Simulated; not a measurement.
# Magnetic order in a calculation of LaNiO₃

LaNiO₃, cubic, space group Pm3̄m (No. 221). Collinear spins, LDA+U. Red arrows stand for moments up, blue ones for moments down; the arrows' direction in space is only a way to draw them. Other atoms are drawn small. Thin lines mark a cell that repeats in the calculation.

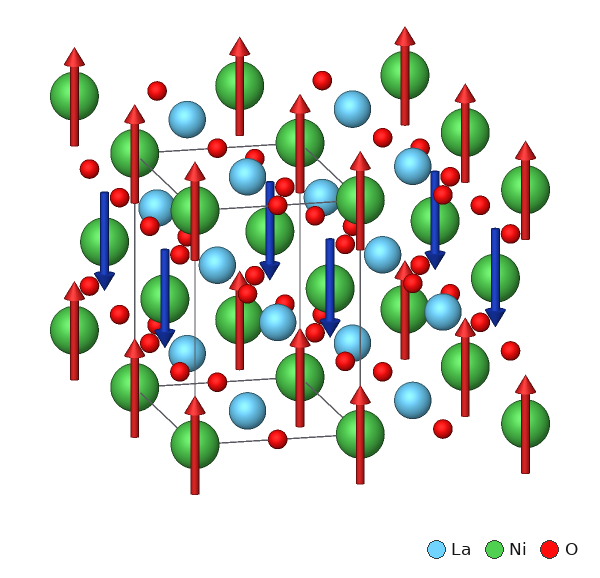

The Ni atoms carry 1.02 μB each, as the program attributes them to the atoms. Counted once each, as many moments point up as down, so the order is antiferromagnetic; the picture shows some atoms more than once. Seen from any one Ni atom, of the 6 Ni at 3.86 Å, 2 are parallel and 4 antiparallel; of the 12 Ni at 5.45 Å, 4 are parallel and 8 antiparallel; all eight Ni at 6.68 Å are parallel. One run doesn't tell whether another order has a lower energy.

The run (SCF, LDA+U, spin-polarised, LaNiO3, 10 atoms, k-mesh 8×4×8, cutoff 420 eV) took 4.3 s on 4 threads of AMD EPYC 9R45 (Zen 5), shared host.
